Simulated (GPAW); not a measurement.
# Angle-resolved view of bilayer T-SnSe2, part 3 of 3

Aim: the bands that angle-resolved photoemission would see on bilayer T-SnSe2, and the vacuum level. Spin–orbit coupling is left out of the bands unless a step names it.

GPAW 26.7.0; DFT, PBEsol, PAW datasets of GPAW, plane waves, scalar-relativistic.

So far, gap on the k-mesh (eV): step 2 (the crystal that the slab is cut from) 0.653.

### Step 4. Bands by layer

The main run: bands along the zone's path, each state's share in the top and middle regions, the DOS and the planar potential.

run.py reads:

```python
import json
import numpy as np
from ase import Atoms
from ase.parallel import paropen
from gpaw import GPAW, PW, FermiDirac, Mixer, MixerDif, setup_paths

setup_paths.insert(0, '.')
atoms = Atoms(['Se', 'Sn', 'Se', 'Se', 'Sn', 'Se'],
              cell=[[3.811, 0.0, 0.0], [-1.9055, 3.300423, 0.0], [0.0, 0.0, 24.191728]],
              scaled_positions=[[0.333333, 0.666667, 0.692125], [0.0, -0.0, 0.626888], [0.666667, 0.333333, 0.561396], [0.333333, 0.666667, 0.438604], [-0.0, 0.0, 0.373112], [0.666667, 0.333333, 0.307875]],
              pbc=(True, True, True))
params = dict(mode=PW(420),
              xc='PBEsol',
              kpts={'size': (12, 12, 1), 'gamma': True},
              occupations=FermiDirac(0.02),
              nbands=-10,
              maxiter=200,
              txt='gs.txt',
              mixer=Mixer(0.05, 8, 80))
atoms.calc = calc = GPAW(**params)
atoms.get_potential_energy()
ef = calc.get_fermi_level()
nk, ns = len(calc.get_ibz_k_points()), calc.get_number_of_spins()
out = dict(free=atoms.get_potential_energy(force_consistent=True), ef=ef, nel=calc.get_number_of_electrons(), cell=atoms.cell[:], frac=atoms.get_scaled_positions(wrap=False),
           eig=[[calc.get_eigenvalues(k, s) for k in range(nk)] for s in range(ns)], forces=atoms.get_forces(apply_constraint=False))
out['v'] = calc.get_electrostatic_potential().mean(axis=(0, 1))
out['site_potential'] = calc.get_atomic_electrostatic_potentials()
dos = calc.dos(shift_fermi_level=False)
e = ef + np.arange(-30, 12, 0.05)
out['e'], out['dos'] = e - ef, dos.raw_dos(e, width=0.12)
kpts = [[0.333333, 0.333333, 0.0], [0.316667, 0.316667, 0.0], [0.3, 0.3, 0.0], [0.283333, 0.283333, 0.0], ..., [0.35, 0.3, 0.0]]  # list cut here
bands = calc.fixed_density(kpts=kpts, symmetry='off', txt='bands.txt', convergence={'bands': -2})
out['band_e'] = [[bands.get_eigenvalues(k, s) for k in range(len(kpts))] for s in range(ns)]
bands.write('bands.gpw', mode='all')
with paropen('out.json', 'w') as f:
    json.dump(out, f, default=lambda a: a.tolist())
```

Run with:

```
$ gpaw-setup -f PBEsol Se > setup.log
$ gpaw-setup -f PBEsol Sn > setup.log
$ OMP_NUM_THREADS=1 mpirun -n 4 gpaw python run.py > run.log
```

Numbers of over 12 decimals in the logs are rounded to 6 here.

Output:

```text
__  _  _
 | _ |_)|_||  |
 |__||  | ||/\| - 26.7.0

units:  Angstrom and eV
cores:  4
OpenMP: True

Versions:

Paths:

Git-hashes:

OMP_NUM_THREADS: 1

Environment variables:
  GPAW_CPUPY:          False
  GPAW_DEBUG:          False
  GPAW_MPI_BACKEND:    cgpaw
  GPAW_MPI_OPTIONS:    None
  GPAW_NO_C_EXTENSION: False
  GPAW_NO_GPU_MPI:     False
  GPAW_TRACE:          False
  GPAW_USE_GPUS:       False

Input parameters:
  mode=PW(ecut=420.0),
  kpts=MonkhorstPack(size=(12, 12, 1), gamma=True),
  maxiter=200,
  mixer=Pulay(name='pulay', nmaxold=8, beta=0.05, weight=80, sigma=0.015, g_ss=None),
  nbands=-10,
  occupations=Occupations(name='fermi-dirac', width=0.02, fixmagmom=False),
  xc=XC(name='PBEsol')

Diagonalizing LCAO Hamiltonian
Converting LCAO to pw mode

         Se

       Sn
             Se

         Se

       Sn

             Se

Atoms  # Å, Bohr magnetons
|   | symbol |         x |        y |         z |    initial magnetic moments |
|---|--------|-----------|----------|-----------|-----------------------------|
| 0 |     Se | -0.000002 | 2.200283 | 16.743700 | ( 0.0000,  0.0000,  0.0000) |
| 1 |     Sn |  0.000000 | 0.000000 | 15.165504 | ( 0.0000,  0.0000,  0.0000) |
| 2 |     Se |  1.905502 | 1.100140 | 13.581139 | ( 0.0000,  0.0000,  0.0000) |
| 3 |     Se | -0.000002 | 2.200283 | 10.610589 | ( 0.0000,  0.0000,  0.0000) |
| 4 |     Sn |  0.000000 | 0.000000 |  9.026224 | ( 0.0000,  0.0000,  0.0000) |
| 5 |     Se |  1.905502 | 1.100140 |  7.448028 | ( 0.0000,  0.0000,  0.0000) |

Unit cell  # Å
| periodic |         x |        y |         z |   lengths |     angles |
|----------|-----------|----------|-----------|-----------|------------|
|      yes |  3.811000 | 0.000000 |  0.000000 |  3.811000 |  90.000000 |
|      yes | -1.905500 | 3.300423 |  0.000000 |  3.811000 |  90.000000 |
|      yes |  0.000000 | 0.000000 | 24.191728 | 24.191728 | 119.999999 |

Number of symmetries: 2
Symmetry operations  # r_c * U_cc + t_c -> r_c
|   | kind |            matrix            |
|---|------|------------------------------|
| 0 |  E   |  1, 0, 0,  0, 1, 0,  0, 0, 1 |
| 1 |  i   | -1, 0, 0,  0,-1, 0,  0, 0,-1 |

BZ-sampling:
  Number of BZ points: 144
  Number of IBZ points: 74

  Monkhorst-Pack size: [12, 12, 1]
  Monkhorst-Pack shift: [0.041667, 0.041667, 0.0]

K-points  # in reciprocal-cell coordinates
|     |                                coordinates |     weight |
|-----|--------------------------------------------|------------|
|   0 | ( -0.00000000,  -0.00000000,   0.00000000) | 0.00694444 |
|   1 | ( -0.00000000,   0.08333333,   0.00000000) | 0.01388889 |
|   2 | ( -0.00000000,   0.16666667,   0.00000000) | 0.01388889 |
|   3 | ( -0.00000000,   0.25000000,   0.00000000) | 0.01388889 |
|   4 | ( -0.00000000,   0.33333333,   0.00000000) | 0.01388889 |
|   5 | ( -0.00000000,   0.41666667,   0.00000000) | 0.01388889 |
|   6 | ( -0.00000000,   0.50000000,   0.00000000) | 0.00694444 |
|   7 | (  0.08333333,  -0.41666667,   0.00000000) | 0.01388889 |
|   8 | (  0.08333333,  -0.33333333,   0.00000000) | 0.01388889 |
|   9 | (  0.08333333,  -0.25000000,   0.00000000) | 0.01388889 |
| ... |                                            |            |
|  73 | (  0.50000000,   0.50000000,   0.00000000) | 0.00694444 |

Plane wave coefficients: 5995
Cutoff: 420.0 eV

Spin-components: 1 (collinear spins)
Bands:           36
Projectors:      32
Spin-degeneracy: 2
Datatype:        complex128

  Storage: CPU
  Wave functions: 253_058_688 bytes (63_264_672 per core)
  Projectors: 182_764_608 bytes (45_691_152 per core)

Parallelization:
  kpt:    4
  domain: 1
  band:   1

Density:
  Valence electrons: 52.0
  Components: 1
  Grid points: [ 20  20 120]
  Charge: 0.0  # |e|

Potential:
  Grid points: [ 20  20 120]

species:
  Se:
    name:    Selenium
    Z:       34.0
    valence: 6
    core:    28
    charge:  0.0  # [|e|]
    compensation charges:
      type: gauss
      rc: 0.27  # [Å]
      lmax: 2
    cutoffs:
      filter: 1.77  # [Å]
      core: 2.67  # [Å]
    projectors
    | kind |    occ | energy [eV] | rcut [Å] |
    |------|--------|-------------|----------|
    |   4s |  2.000 |     -17.281 |    0.847 |
    |   4p |  4.000 |      -6.511 |    1.005 |
    |    s |        |       9.930 |    0.847 |
    |    p |        |      20.700 |    1.005 |
    |    d |        |       0.000 |    0.847 |

    Using partial waves for Se as LCAO basis

  Sn:
    name:    Tin
    Z:       50.0
    valence: 14
    core:    36
    charge:  0.0  # [|e|]
    compensation charges:
      type: gauss
      rc: 0.38  # [Å]
      lmax: 2
    cutoffs:
      filter: 2.23  # [Å]
      core: 2.35  # [Å]
    projectors
    | kind |    occ | energy [eV] | rcut [Å] |
    |------|--------|-------------|----------|
    |   5s |  2.000 |     -10.584 |    1.201 |
    |   5p |  2.000 |      -3.711 |    1.270 |
    |   4d | 10.000 |     -25.798 |    1.185 |
    |    s |        |      16.628 |    1.201 |
    |    p |        |      23.501 |    1.270 |
    |    d |        |       1.413 |    1.185 |

    Using partial waves for Sn as LCAO basis

Reference energy: -600105.133111  # eV

eigensolver:
  PPCG
  Converge bands: occupied
  niter=2

density mixing:
  Pulay-Mixer
  Linear mixing parameters: 0.05
  Old densities: 8
  Fourier metric: weight=80, sigma=0.015

occupation numbers:
  Fermi-Dirac:
    width: 0.0200  # eV

poisson solver:
  ecut: 3360.0  # eV

xc functional:
  name: PBEsol with 2 nearest neighbor stencil

Initialization done in: 5.009 s

convergence criteria:
- Maximum [total energy] change in last 3 cyles: 0.0005 eV / valence electron
- Maximum integral of absolute [dens]ity change: 0.0001 electrons / valence electron
- Maximum integral of absolute [eigenst]ate change: 4e-08 eV^2 / valence electron
maximum number of iterations: 200

SCF iterations
|iter     |     time |      energy | eigst |  dens |
|---------|----------|-------------|-------|-------|
|iter:   1|       0s |  -26.558892 | +0.10 |       |
|iter:   2|       4s |  -26.489911 | -1.89 | -1.24 |
|iter:   3|       9s |  -26.218333 | -2.32 | -1.29 |
|iter:   4|      13s |  -26.215696 | -2.04 | -1.45 |
|iter:   5|      18s |  -26.131940 | -2.75 | -1.69 |
|iter:   6|      22s |  -26.133600 | -3.85 | -2.01 |
|iter:   7|      27s |  -26.130158c| -3.79 | -2.21 |
|iter:   8|      32s |  -26.128020c| -3.74 | -2.31 |
|iter:   9|      37s |  -26.128021c| -5.18 | -3.21 |
|iter:  10|      41s |  -26.128035c| -5.72 | -3.27 |
|iter:  11|      45s |  -26.128037c| -6.18 | -3.58 |
|iter:  12|      49s |  -26.128041c| -6.38 | -3.86 |
|iter:  13|      54s |  -26.128041c| -7.13 | -4.36c|
|iter:  14|      57s |  -26.128041c| -7.53c| -4.74c|

Converged in 14 steps
SCF loop duration: 61.544 s (4.396 s/step)
Energy contributions relative to reference atoms: (reference = -600105.133111)

Energy contributions:
  Kinetic:          44.231567
  Coulomb:         -40.946438
  Zero:             -0.251899
  External:          0.000000
  Xc:              -29.161271
  Entropy:          -0.000000
  Spinorbit:         0.000000
  ----------------------------
  Free energy:     -26.128041
  Extrapolated:    -26.128041

dipole moment: (-12.737602, -22.062175, 0.000387)  # |e|*Ang

Fermi level: -0.080
Eigenvalues  # (at kpt = [-0.000, -0.000, 0.000])
| band index |      eig [eV] | occ [0-2] |
|------------|---------------|-----------|
|          0 |       -21.509 |     2.000 |
|        ... |               |           |
|         18 |        -1.003 |     2.000 |
|         19 |        -1.003 |     2.000 |
|         20 |        -0.941 |     2.000 |
|         21 |        -0.941 |     2.000 |
|         22 |        -0.604 |     2.000 |
|         23 |        -0.604 |     2.000 |
|         24 |        -0.508 |     2.000 |
|         25 |        -0.508 |     2.000 |
|         26 |         0.906 |     0.000 |
|         27 |         1.714 |     0.000 |
|         28 |         2.547 |     0.000 |
|         29 |         2.626 |     0.000 |
|         30 |         4.048 |     0.000 |
|         31 |         4.048 |     0.000 |
|         32 |         4.202 |     0.000 |
|         33 |         4.202 |     0.000 |
|        ... |               |           |
|         35 |         5.309 |     0.000 |

Gap: 0.645 eV
Transition (v -> c):
  (s=0, k=22, n=25, [0.17, -0.17, 0.00]) -> (s=0, k=67, n=26, [0.50, -0.00, 0.00])
Direct/indirect transitions are different
Direct gap: 0.941 eV
Transition at: (s=0, k=6, n=25, [-0.00, 0.50, 0.00])

Forces  # eV/Ang
|        x |        y |        z |
|----------|----------|----------|
|  0.00000 | -0.00001 |  0.03488 |  # Se   0
| -0.00000 |  0.00000 | -0.01130 |  # Sn   1
| -0.00001 |  0.00001 | -0.02584 |  # Se   2
|  0.00001 | -0.00001 |  0.02584 |  # Se   3
|  0.00000 | -0.00000 |  0.01130 |  # Sn   4
| -0.00000 |  0.00001 | -0.03488 |  # Se   5

Force computation time: 0.453  # s
```

Elapsed: 2.1 min, on 4 MPI ranks of Intel Xeon Platinum 8488C (Sapphire Rapids), shared host; 8.2 min of CPU time.

This step gave:

```
free energy                                                         : -26.13 eV
Fermi energy                                                        : -0.08004 eV
gap on the k-mesh                                                   : 0.6447 eV
ionisation potential, upper face                                    : 5.971 eV
upper vacuum level less the lowest empty level (Kohn–Sham affinity) : 5.326 eV
ionisation potential, lower face                                    : 5.971 eV
```

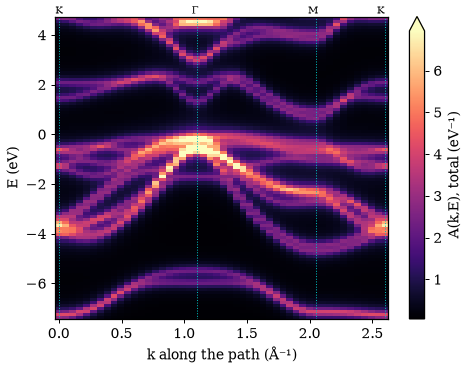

A(k,E), total over k along the path and E. Zero: valence-band maximum.

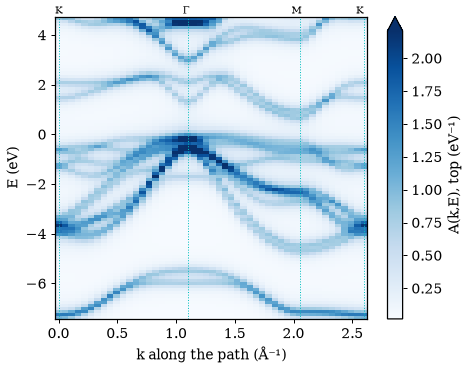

A(k,E), top over k along the path and E. Zero: valence-band maximum.

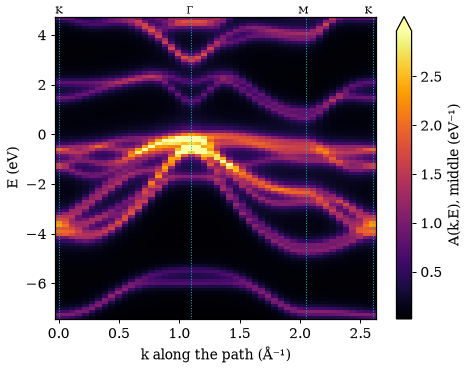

A(k,E), middle over k along the path and E. Zero: valence-band maximum.

Peaks of A(k,E) at the labelled points: for each region the eleven nearest the zero at most, each over 6 % of that point's highest, and the highest may be left out; weight and spread sum the levels within three half widths or 0.3 eV, so near peaks share levels. Peaks of the spectral function, the first 40 of 81 rows:

| point | weight on | E (eV) | A (1/eV) | weight near the peak | rms spread of levels (eV) |
| --- | --- | --- | --- | --- | --- |
| K | total | -7.27 | 4.193 | 2 | 0.02 |
| K | total | -3.97 | 5.484 | 5 | 0.177 |
| K | total | -3.67 | 6.699 | 6 | 0.233 |
| K | total | -1.29 | 4.514 | 2 | 0 |
| K | total | -0.63 | 4.506 | 2 | 0 |
| K | total | 1.45 | 2.294 | 1 | 0 |
| K | total | 2.09 | 2.287 | 1 | 0 |
| K | top | -7.27 | 1.588 | 0.758 | 0.02 |
| K | top | -3.97 | 1.664 | 1.554 | 0.172 |
| K | top | -3.67 | 2.156 | 1.834 | 0.226 |
| K | top | -1.29 | 1.352 | 0.6 | 0 |
| K | top | -0.63 | 1.27 | 0.561 | 0 |
| K | top | 1.45 | 0.708 | 0.307 | 0 |
| K | top | 2.09 | 0.751 | 0.33 | 0 |
| K | middle | -7.27 | 1.018 | 0.483 | 0.02 |
| K | middle | -3.97 | 2.156 | 1.892 | 0.185 |
| K | middle | -3.65 | 2.408 | 2.333 | 0.244 |
| K | middle | -1.29 | 1.81 | 0.799 | 0 |
| K | middle | -0.63 | 1.966 | 0.878 | 0 |
| K | middle | 1.45 | 0.879 | 0.385 | 0 |
| K | middle | 2.09 | 0.786 | 0.341 | 0 |
| Γ | total | -5.99 | 2.31 | 1 | 0 |
| Γ | total | -5.49 | 2.32 | 1 | 0 |
| Γ | total | -1.73 | 2.402 | 1 | 0 |
| Γ | total | -0.57 | 10.49 | 7 | 0.184 |
| Γ | total | -0.15 | 8.926 | 8 | 0.212 |
| Γ | total | 1.31 | 2.403 | 1 | 0 |
| Γ | total | 2.13 | 2.419 | 1 | 0 |
| Γ | total | 2.99 | 4.165 | 2 | 0.039 |
| Γ | total | 4.53 | 6.782 | 4 | 0.077 |
| Γ | top | -5.99 | 0.775 | 0.333 | 0 |
| Γ | top | -5.49 | 0.842 | 0.366 | 0 |
| Γ | top | -1.73 | 0.674 | 0.279 | 0 |
| Γ | top | -0.57 | 3.038 | 2.1 | 0.187 |
| Γ | top | -0.17 | 2.546 | 2.26 | 0.206 |
| Γ | top | 1.31 | 0.801 | 0.337 | 0 |
| Γ | top | 2.13 | 0.835 | 0.35 | 0 |
| Γ | top | 2.99 | 1.219 | 0.579 | 0.039 |
| Γ | top | 4.53 | 2.513 | 1.485 | 0.077 |
| Γ | middle | -5.99 | 0.76 | 0.333 | 0 |

The planar mean, electrostatic potential oscillates, so the rows of the table below give means over windows of 2.5 Å about each position, cut where the curve ends. Its maxima inside the range that stand out by 2 % of the span (Å: eV): 8.2: -3.79, 9.9: -3.71, 12.1: 5.09, 14.3: -3.71, 16.0: -3.79. Its minima: 7.5: -13.9, 9.1: -14.3, 10.6: -13.9, 13.6: -13.9, 15.1: -14.3, 16.7: -13.9.

From the valence-band maximum. The planar mean, electrostatic potential by z; means over each step:

| z (Å) | planar mean, electrostatic potential (eV) |
| --- | --- |
| 0.0 | 5.97 |
| 2.5 | 5.97 |
| 5.0 | 5.81 |
| 7.5 | -5.21 |
| 10.0 | -8.78 |
| 12.5 | -0.332 |
| 15.0 | -7.96 |
| 17.5 | -1.48 |
| 20.0 | 5.96 |
| 22.5 | 5.97 |

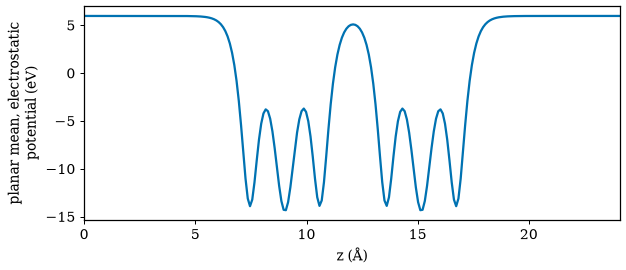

Planar mean, electrostatic potential against z.

The DOS has structure finer than the step of the table below, so its rows give means over 1 eV, whole bins alone (the curve runs from -22.5 to 5.13 eV). Peaks (eV: height): -21.1: 85.7, -11.7: 10.9, -0.6: 11.0.

DOS against E, zero at the valence-band maximum; means over each step:

| E (eV) | DOS (states/eV/cell) |
| --- | --- |
| -21 | 20.0 |
| -20 | 0 |
| -19 | 0 |
| -18 | 0 |
| -17 | 0 |
| -16 | 0 |
| -15 | 0 |
| -14 | 0.300 |
| -13 | 1.80 |
| -12 | 5.74 |
| -11 | 0.160 |
| -10 | 0 |
| -9 | 0 |
| -8 | 0.00103 |
| -7 | 2.37 |
| -6 | 1.57 |
| -5 | 0.411 |
| -4 | 2.86 |
| -3 | 3.92 |
| -2 | 3.92 |
| -1 | 6.04 |
| 0 | 2.93 |
| 1 | 1.24 |
| 2 | 2.73 |
| 3 | 0.171 |
| 4 | 2.57 |

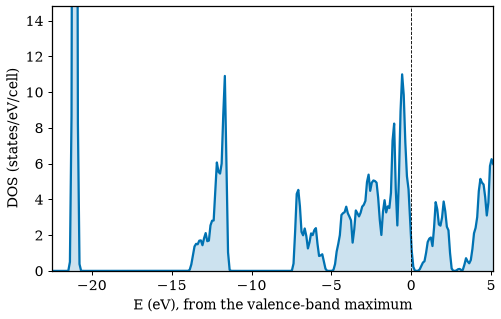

DOS, plotted against E. The peaks of deep states run off the scale.

Electrostatic potential energy averaged over the atom's compensation charge by atom:

| atom | electrostatic potential energy averaged over the atom's compensation charge (eV) |
| --- | --- |
| Se1 | -181 |
| Sn2 | -104 |
| Se3 | -182 |
| Se4 | -182 |
| Sn5 | -104 |
| Se6 | -181 |

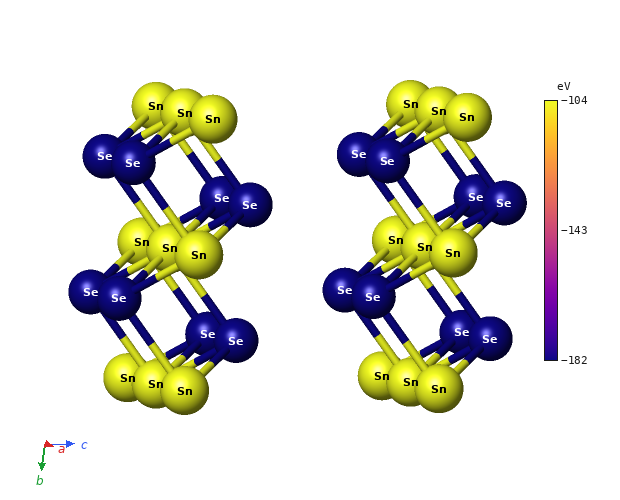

Atoms coloured by electrostatic potential energy averaged over the atom's compensation charge. 2×2×1 cells are drawn. Some periodic images of atoms are drawn too.

States with weight above 0.08 nearest the zero at K of the zone, within the window kept, -7.3 to 4.8 eV (levels that the program groups as degenerate share a row):

| E (eV) | weight, total | weight, top | weight, middle |
| --- | --- | --- | --- |
| -7.28 | 1.00 | 0.38 | 0.25 |
| -7.24 | 1.00 | 0.38 | 0.23 |
| -3.98 | 2.00 | 0.59 | 0.81 |
| -3.68 | 2.00 | 0.69 | 0.61 |
| -3.55 | 1.00 | 0.27 | 0.47 |
| -3.33 | 1.00 | 0.28 | 0.44 |
| -1.28 | 2.00 | 0.60 | 0.80 |
| -0.62 | 2.00 | 0.56 | 0.88 |
| 1.46 | 1.00 | 0.31 | 0.39 |
| 2.09 | 1.00 | 0.33 | 0.34 |

States with weight above 0.08 nearest the zero at Γ of the zone, within the window kept, -7.3 to 4.8 eV (levels that the program groups as degenerate share a row):

| E (eV) | weight, total | weight, top | weight, middle |
| --- | --- | --- | --- |
| -1.73 | 1.00 | 0.28 | 0.44 |
| -0.68 | 1.00 | 0.32 | 0.35 |
| -0.59 | 2.00 | 0.49 | 1.02 |
| -0.53 | 2.00 | 0.65 | 0.70 |
| -0.19 | 2.00 | 0.64 | 0.73 |
| -0.10 | 2.00 | 0.48 | 1.03 |
| 1.32 | 1.00 | 0.34 | 0.33 |
| 2.13 | 1.00 | 0.35 | 0.30 |
| 2.96 | 1.00 | 0.32 | 0.35 |
| 3.04 | 1.00 | 0.26 | 0.49 |

States with weight above 0.08 nearest the zero at M of the zone, within the window kept, -7.3 to 4.8 eV (levels that the program groups as degenerate share a row):

| E (eV) | weight, total | weight, top | weight, middle |
| --- | --- | --- | --- |
| -2.73 | 1.00 | 0.28 | 0.44 |
| -2.41 | 1.00 | 0.30 | 0.40 |
| -2.30 | 1.00 | 0.34 | 0.33 |
| -2.21 | 1.00 | 0.34 | 0.32 |
| -1.05 | 1.00 | 0.28 | 0.43 |
| -0.72 | 1.00 | 0.31 | 0.37 |
| -0.54 | 1.00 | 0.27 | 0.46 |
| -0.30 | 1.00 | 0.25 | 0.50 |
| 0.65 | 1.00 | 0.33 | 0.35 |
| 0.94 | 1.00 | 0.34 | 0.32 |

The largest force component on a free atom is 0.035 eV/Å, a little over the usual target of 0.03 eV/Å.

### Step 5. Outcome

```json
{
  "ionisation potential": "5.97 eV",
  "electron affinity (Kohn–Sham)": "5.33 eV"
}
```

In words: The valence top of bilayer T-SnSe2 lies 5.97 eV below the vacuum and the lowest empty level 5.33 eV. The gap on the path is indirect, from a point between Γ and M to M. The in-plane lattice is the parent's, not this functional's own, and band edges are sensitive to such strain. Spin–orbit coupling is left out, which matters for the heavy atoms here. The affinity uses the Kohn–Sham gap, which is too small, so the true affinity is lower and the true ionisation potential usually higher.

[Logs are printed without paths, hosts, clocks, repeated set-up lines and the standing remarks that a program may print on its own settings, such as how far it seeks lower states.]

[Hosts, paths, dates, database ids (printed as entryN), source tags and the programs' standing remarks are cut or masked in the printed files.]

[Maps of the electrostatic potential energy from the unnamed code leave out the sawtooth potential of an applied field or a dipole correction, so their vacuum need not be flat; work functions include it.]
